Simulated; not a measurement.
## CdBr₂: band-structure calculation

System: CdBr₂ (R-3m, 3 atoms in the cell).
Method: DFT PBE+D3(BJ), spin-orbit coupling, plane waves, PAW.

The structure derives from an entry of the Crystallography Open Database. Figures and captions count atoms from 1; the log counts them from 0 in places.

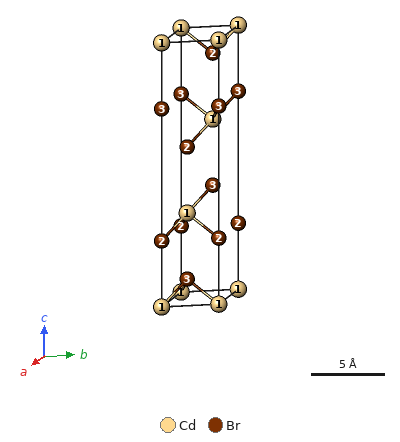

Fig. 1: The structure as given in the input (ball-and-stick view of the cell 3 times as large as that of the calculation, set on its symmetry axes, seen slightly off an axis; atoms are numbered from 1 in the order of the input). Near neighbours in the crystal (not all of them lie inside the picture): Cd has 6 Br at 2.80 Å; Br has 3 Cd at 2.80 Å.

Input file
```yaml
crystal:
  lattice:
    - [2.000366243, 1.1549119889, 6.2993834782]
    - [-2.000366243, 1.1549119889, 6.2993834782]
    - [0.0, -2.3098239778, 6.2993834782]
  atoms:
    - { symbol: Cd, position: [0.0, 0.0, 0.0] }
    - { symbol: Br, position: [0.2500180815, 0.2500180815, 0.2500180815] }
    - { symbol: Br, position: [0.7499819185, 0.7499819185, 0.7499819185] }
basis:
  ecutwfc: 420
kpoints:
  mp_grid: { grid: [9, 9, 9] }
  band_path:
    path:
      - [[0.0, 0.0, 0.0], [0.5, 0.5, 0.5], [0.81092496, 0.18907504, 0.5]]
      - [[0.5, -0.18907504, 0.18907504], [0.5, 0.0, 0.0], [0.0, 0.0, 0.0], [0.34453752, -0.34453752, 0.0]]
      - [[0.65546248, 0.0, 0.34453752], [0.5, 0.0, 0.5], [0.0, 0.0, 0.0]]
    npoints: 10
hamiltonian:
  xc: pbe
  dispersion: d3bj
scf:
  occupations: { method: gaussian, width: 0.02 }
output:
  forces: true
  stress: true
  eigenvalues: true
  populations: true
  dos: { projected: true, de: 0.02 }
  bader: false
  write_density: true
  write_potential: true
  elf: true
  volumetric_format: npy
magnetization:
  noncollinear: true
  spin_orbit: true
```

Launch command:
```bash
dft run input.yaml --threads 2 --pin off --max-ram 5120MiB --backend cpu --events-out ev --progress --plain --runs-dir out
```

What the program printed
```
basis.fft_grid_basis auto: the FFT boxes are laid along the combinations [[1, -1, 0], [0, 1, 0], [0, -1, 1]] of the cell's own vectors, 4.001, 6.710 and 4.001 Å long. The dense box has 27×45×27 points. Along the cell's own vectors, as sized, it would have 45×45×45, 2.78 times as many. Of the 12 symmetry operations that the crystal satisfies within crystal.symmetry.tolerance (time reversal apart; of a slab, those that keep its plane) the dense box along the cell's own vectors carries 12, and the one as laid loses 8 of those. basis.fft_grid_basis: typed keeps the cell's own vectors: state it where this run's energies or levels are differenced outside the engine with another run's, or held beside a run that keeps those vectors. Those combinations have planes normal to reciprocal vector 3, as the cell's own vectors have. Each planar average written beside output.write_density, output.write_potential has a row for each plane of the box: 27. The volumetric files lie along those combinations, not along the cell's own vectors: a cube or XSF file states them, and fields.json those of NumPy files.
Engine: dft, x86_64-unknown-linux-gnu
Pseudopotentials: kind: paw_fr
Pseudopotential: Cd, paw_fr, valence charge 20, recommended cutoff 420 eV (normal), Cd.paw#standard-fr
Pseudopotential: Br, paw_fr, valence charge 7, recommended cutoff 420 eV (normal), Br.paw#standard-fr
Functional definition: PBE
  parameter kappa = 0.804
  parameter beta = 0.06672455060314922
  exchange = pbe_x(kappa = kappa, mu = beta*pi^2/3)
  correlation = pbe_c(beta = beta)
non-collinear run that drives no moment, with spin-orbit: no starting moment large enough to seed its density (crystal.atoms[].spin), no starting occupations that ask for one, no magnetisation constraint and no magnetic field, so the semilocal B_xc is pinned to zero
Crystal: 3 atoms, lattice volume = 87.319 Å³
Basis set: ecut = 420 eV, 1725 PW (Γ), FFT grids on a1−a2, a2, −a2+a3, exchange–correlation on 54×90×54 points (8 copies of the dense FFT grid, shifted against one another)
Bands: 42, of which v1, the nominal top of the filled ones, is band 34 counted from 1 (33 counted from 0)
Symmetry: 12 space group operations + 12 with time reversal
Magnetic group: BNS 166.98 (UNI 1328), of the structure as read, at distance tolerance 4.4e-5 Å
k-points: 85 of 729
Projection manifold: j_resolved (fully-relativistic pseudo-atomic orbitals)
Non-local potential: Cd, projectors of the file, l = 0: 3, l = 1: 4, l = 2: 4, l = 3: 2
Non-local potential: Br, projectors of the file, l = 0: 2, l = 1: 4, l = 2: 4
PAW form: soft (Blöchl's): semilocal exchange-correlation on the pseudo side does not see the compensation charge
PAW one-centre angular grid: Cd, 590 points (default); XC on 64 Gauss nodes
PAW one-centre angular grid: Br, 110 points (default); XC on 64 Gauss nodes
Initial density: superposition of atomic densities (chi_scale 0.1, normalization cell, long waves kept (reshape's long-wave potential 0.18 eV rms))
Initial wavefunctions: pseudopotential atomic-orbital guess
Functional: x = pbe(κ = 0.804, μ = 0.2195149727645171), c = pbe(β = 0.06672455060314922)
SCF iter   1: F=—  HF=-13829.109075 eV  |F-HF|=—  |Δ(HF+E_count)|=         —  Δρ=5.70e-2  dr2=4.57e0  dr2_m=0.00e0 (ungated)  ethr=3.10e-3  |M|=0.00e0 ∫|m|=0.00e0 μB  |m|>n=0.0e0 m-floor=0.0e0 τ_xc=0.0e0  β_m=0.30  ⟨swp⟩=9.3  Hψ=9699  notcnv=0
preconditioner: auto → Resta (q_TF=auto, 2.331 Å⁻¹)  ε∞=3.5  [insulator: Δε(μ)=2.070 eV  Ē_g=12.802 eV  σ=0.020 eV  W_gap=1.00  n_scr=22 (ndim 8)  ℏωp=20.3 eV  f_vac=0.064  D(μ)=0.00/eV (n_scr^D=0)  ε∞_Penn≈3.5]
spin=Noncollinear: Resta preconditioning applied to the charge; magnetization (m_x, m_y, m_z) channels mix plain (no charge-response kernel on spin).
SCF iter   2: F=—  HF=-13828.037175 eV  |F-HF|=—  |Δ(HF+E_count)|=    1.07e0  Δρ=2.81e-2  dr2=1.30e0  dr2_m=0.00e0 (ungated)  ethr=3.10e-3  |M|=0.00e0 ∫|m|=0.00e0 μB  |m|>n=0.0e0 m-floor=0.0e0 τ_xc=0.0e0  β_m=0.45  ⟨swp⟩=3.0  Hψ=3431  notcnv=0  defer=302
SCF iter   3: F=—  HF=-13827.659175 eV  |F-HF|=—  |Δ(HF+E_count)|=   3.78e-1  Δρ=7.71e-3  dr2=3.11e-2  dr2_m=0.00e0 (ungated)  ethr=3.10e-3  |M|=0.00e0 ∫|m|=0.00e0 μB  |m|>n=0.0e0 m-floor=0.0e0 τ_xc=0.0e0  β_m=0.67  ⟨swp⟩=3.0  Hψ=2942  notcnv=0  defer=302
SCF iter   4: F=—  HF=-13827.654025 eV  |F-HF|=—  |Δ(HF+E_count)|=   5.15e-3  Δρ=1.27e-3  dr2=2.26e-3  dr2_m=0.00e0 (ungated)  ethr=9.15e-5  |M|=0.00e0 ∫|m|=0.00e0 μB  |m|>n=0.0e0 m-floor=0.0e0 τ_xc=0.0e0  β_m=0.81  ⟨swp⟩=2.2  Hψ=3689  notcnv=0  defer=300
SCF iter   5: F=—  HF=-13827.654315 eV  |F-HF|=—  |Δ(HF+E_count)|=   2.90e-4  Δρ=5.28e-4  dr2=2.36e-4  dr2_m=0.00e0 (ungated)  ethr=6.65e-6  |M|=0.00e0 ∫|m|=0.00e0 μB  |m|>n=0.0e0 m-floor=0.0e0 τ_xc=0.0e0  β_m=0.91  ⟨swp⟩=2.0  Hψ=2782  notcnv=0  defer=300
SCF iter   6: F=—  HF=-13827.654417 eV  |F-HF|=—  |Δ(HF+E_count)|=   1.02e-4  Δρ=1.71e-4  dr2=2.22e-5  dr2_m=0.00e0 (ungated)  ethr=6.93e-7  |M|=0.00e0 ∫|m|=0.00e0 μB  |m|>n=0.0e0 m-floor=0.0e0 τ_xc=0.0e0  β_m=0.87  ⟨swp⟩=2.8  Hψ=3246  notcnv=0  defer=300
SCF iter   7: F=—  HF=-13827.654461 eV  |F-HF|=—  |Δ(HF+E_count)|=   4.43e-5  Δρ=3.01e-5  dr2=1.04e-6  dr2_m=0.00e0 (ungated)  ethr=6.54e-8  |M|=0.00e0 ∫|m|=0.00e0 μB  |m|>n=0.0e0 m-floor=0.0e0 τ_xc=0.0e0  β_m=0.94  ⟨swp⟩=2.7  Hψ=3142  notcnv=0  defer=300
SCF iter   8: F=-13827.654465 eV  HF=-13827.654465 eV  |F-HF|=1.95e-7  |Δ(HF+E_count)|=   3.37e-6  Δρ=6.60e-6  dr2=5.47e-8  dr2_m=0.00e0 (ungated)  ethr=2.94e-10  |M|=0.00e0 ∫|m|=0.00e0 μB  |m|>n=0.0e0 m-floor=0.0e0 τ_xc=0.0e0  ⟨swp⟩=17.8  Hψ=15666  notcnv=0
SCF 1 converged in 8 iterations: F = -13827.654465 eV  dr2 = 5.47e-8
  greatest PAW one-centre occupation: 1.000 electrons in one spin orbital (limit 2), on the Cd atom at site 0 (counted from 0), in its partial waves of l = 0
NSCF: frozen V_eff on 73 k-points
SCF converged after 8 iterations
Magnetization: |M| = 0.0000 μB,  M = (+0.0000, +0.0000, +0.0000) μB
Absolute magnetization: 0.0000 μB (∫|m|)
  site 0: m = (+0.0000, +0.0000, +0.0000) μB, |m| = 0.0000 μB  (R = 1.15 Å)
  site 1: m = (+0.0000, +0.0000, +0.0000) μB, |m| = 0.0000 μB  (R = 1.15 Å)
  site 2: m = (+0.0000, +0.0000, +0.0000) μB, |m| = 0.0000 μB  (R = 1.15 Å)
Free energy (F): -13827.654465 eV
Harris-Foulkes:  -13827.654465 eV  (|F-HF|=1.95e-7)
Internal energy: -13827.654465 eV  (E = F + TS)
E sigma→0 (E₀):  -13827.654465 eV
Fermi energy:    5.581462 eV
--- Per-component energies (eV) ---
  E_band       = -571.277351
  E_kinetic    = 771.166438
  E_local      = -5180.632364  (includes V_loc(G=0)·N_el)
  E_nonlocal   = 173.913593
  E_hartree    = 2328.373667
  E_xc         = -704.539610
  E_vxc        = -427.295329  (∫ρ·V_xc dr)
  E_paw        = -8580.639040  (= ΣΔE_a)
  E_vpaw       = -565.182174  (= ΣTr[D̂ρ^β])
  E_aug_tail   = 0.000014  (compensation charges beyond the density's cutoff)
  E_ewald      = -2634.474709
  E_disp       = -0.822452  (pairwise vdW)
  E_smearing   = -0.000000  (= −TS)
  E_closure    = 0.000000  (closes the sum)
  Σ components = -13827.654465   (vs F -13827.654465, Δ=0.00e0)
--- Forces (eV/Å), atoms counted from 1 ---
  atom   1  Cd     0.00000000     0.00000000     0.00000000
  atom   2  Br     0.00000000     0.00000000    -0.00177236
  atom   3  Br     0.00000000    -0.00000000     0.00177236
  max |Σ_I F_I| component: 2.17e-19 eV/Å
--- Stress (GPa, compression-positive) ---
       -0.032297       0.000000       0.000000
        0.000000      -0.032297       0.000000
        0.000000       0.000000       0.020986
  P = ⅓ Tr σ = -0.0145 GPa (-0.145 kbar)
--- Band table (eV; the first three rows and the last of 85) ---
  k-point 0: bands = ["-96.5791", "-96.5791", "-61.7034", "-61.7034", "-55.8902", "-55.8902", "-55.8887", "-55.8887", "-9.6443", "-9.6443", "-9.0526", "-9.0526", "-3.1402", "-3.1402", "-3.0801", "-3.0801", "-2.5474", "-2.5474", "-2.3626", "-2.3626", "-2.3398", "-2.3398", "0.7292", "0.7292", "3.3796", "3.3796", "3.8045", "3.8045", "3.8755", "3.8755", "4.0780", "4.0780", "4.1241", "4.1241", "6.9105", "6.9105", "9.4715", "9.4715", "11.9640", "11.9640", "12.2306", "12.2306"]
  k-point 1: bands = ["-96.5791", "-96.5791", "-61.7034", "-61.7034", "-55.8903", "-55.8903", "-55.8887", "-55.8887", "-9.5940", "-9.5940", "-9.0496", "-9.0496", "-3.1250", "-3.1250", "-3.0655", "-3.0655", "-2.5243", "-2.5243", "-2.3627", "-2.3627", "-2.3329", "-2.3329", "0.7765", "0.7765", "3.1122", "3.1122", "3.4356", "3.4356", "3.7247", "3.7247", "3.9431", "3.9431", "4.1047", "4.1047", "7.4072", "7.4072", "9.9207", "9.9207", "11.4990", "11.4990", "12.3097", "12.3097"]
  k-point 2: bands = ["-96.5791", "-96.5791", "-61.7035", "-61.7035", "-55.8904", "-55.8904", "-55.8887", "-55.8887", "-9.4604", "-9.4604", "-9.0430", "-9.0430", "-3.1025", "-3.1025", "-3.0166", "-3.0166", "-2.4824", "-2.4824", "-2.3448", "-2.3448", "-2.3109", "-2.3109", "0.8783", "0.8783", "2.4196", "2.4196", "2.8451", "2.8451", "3.3468", "3.3468", "3.8040", "3.8040", "4.0213", "4.0213", "8.1640", "8.1640", "10.4481", "10.4481", "11.4337", "11.4337", "12.7166", "12.7166"]
  k-point 84: bands = ["-96.5791", "-96.5791", "-61.7034", "-61.7034", "-55.8903", "-55.8903", "-55.8887", "-55.8887", "-9.4466", "-9.4466", "-9.2211", "-9.2211", "-3.1259", "-3.1259", "-3.0602", "-3.0602", "-2.5168", "-2.5168", "-2.3637", "-2.3637", "-2.3236", "-2.3236", "1.2252", "1.2252", "2.6847", "2.6847", "3.3061", "3.3061", "3.4577", "3.4577", "3.8481", "3.8481", "4.1373", "4.1373", "8.3080", "8.3080", "9.9627", "9.9627", "11.9821", "11.9821", "12.5099", "12.5099"]
--- Löwdin populations: 3 sites ---
  site symbol       q [e]
     0     Cd     18.7478
     1     Br      7.5252
     2     Br      7.5252
  spilling = 0.005934 (of n_electrons = 34.000000)
```

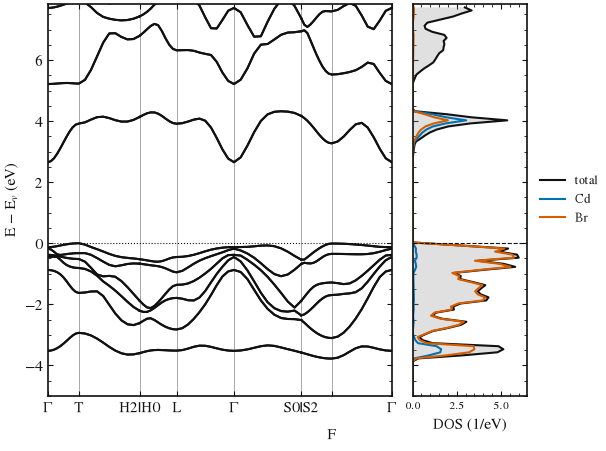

Fig. 2: Band structure along Γ–T–H2|H0–L–Γ–S0|S2–F–Γ and density of states (projected on Löwdin-orthogonalised atomic shells), with energies from the valence-band top. There is a gap of 2.66 eV on this path, indirect, from T to Γ.

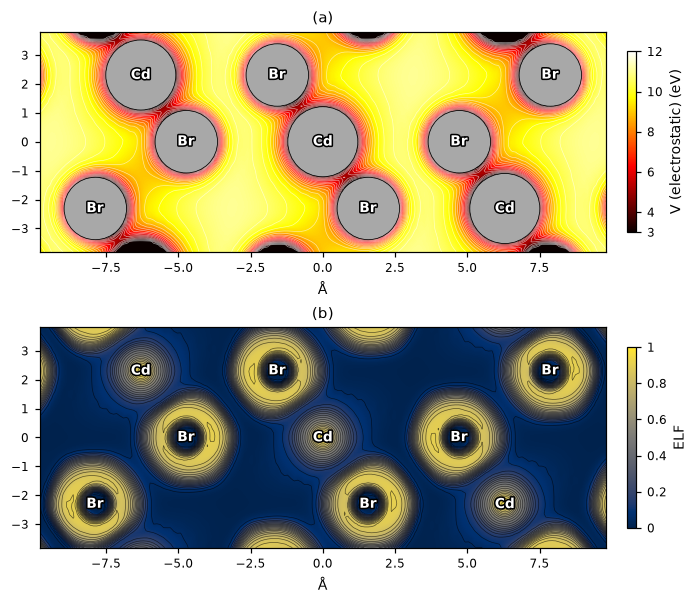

Fig. 3: (a) electrostatic potential energy of an electron; (b) electron localisation function on the (110) plane of the conventional cell. Grey discs, where drawn, cover atomic cores. The section cuts through Cd and Br sites. The strong features right at Cd lie inside the PAW spheres (semicore, d or f shells) and say nothing about bonding. Outside the cores the potential energy rises away from the atoms and is highest about 2.7 Å from the nearest atoms; outside the discs it spans about 8 eV, and its zero is arbitrary. The fields are those of the smooth PAW valence density.

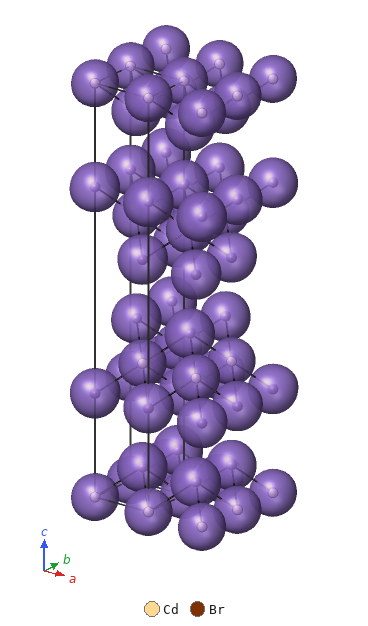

Fig. 4: Isosurface of the valence electron density at 0.4 e/Å³ (purple), seen slightly off an axis. Sticks mark near contacts. The outline is the cell set on symmetry axes. At this value the density breaks into separate islands; it holds about 80 % of the electrons treated as valence (semicore included). It is pinched off along the Cd–Br (2.80 Å) contacts. On the grid the lowest density along these lines, outside the cores, is 0.27 e/Å³ (Cd–Br, 2.80 Å).

Summary

- outcome: converged
- space group (tolerance 0.01 Å): R-3m (166)
- electrons treated: 34
- free energy: −13827.6545 eV
- Fermi energy: 5.581 eV
- gap on the k-point mesh: 2.66 eV
- gap on the band path: 2.66 eV
- net moment of the cell: 0.00 μB
- integrated absolute moment: 0.00 μB
- pressure: −0.01 GPa
- largest force (length of the vector): 0.002 eV/Å
- hardware: 2 threads of an x86-64 CPU, shared host
- wall time: 65 s (CPU time 2.1 min)
- peak memory: 0.79 GiB
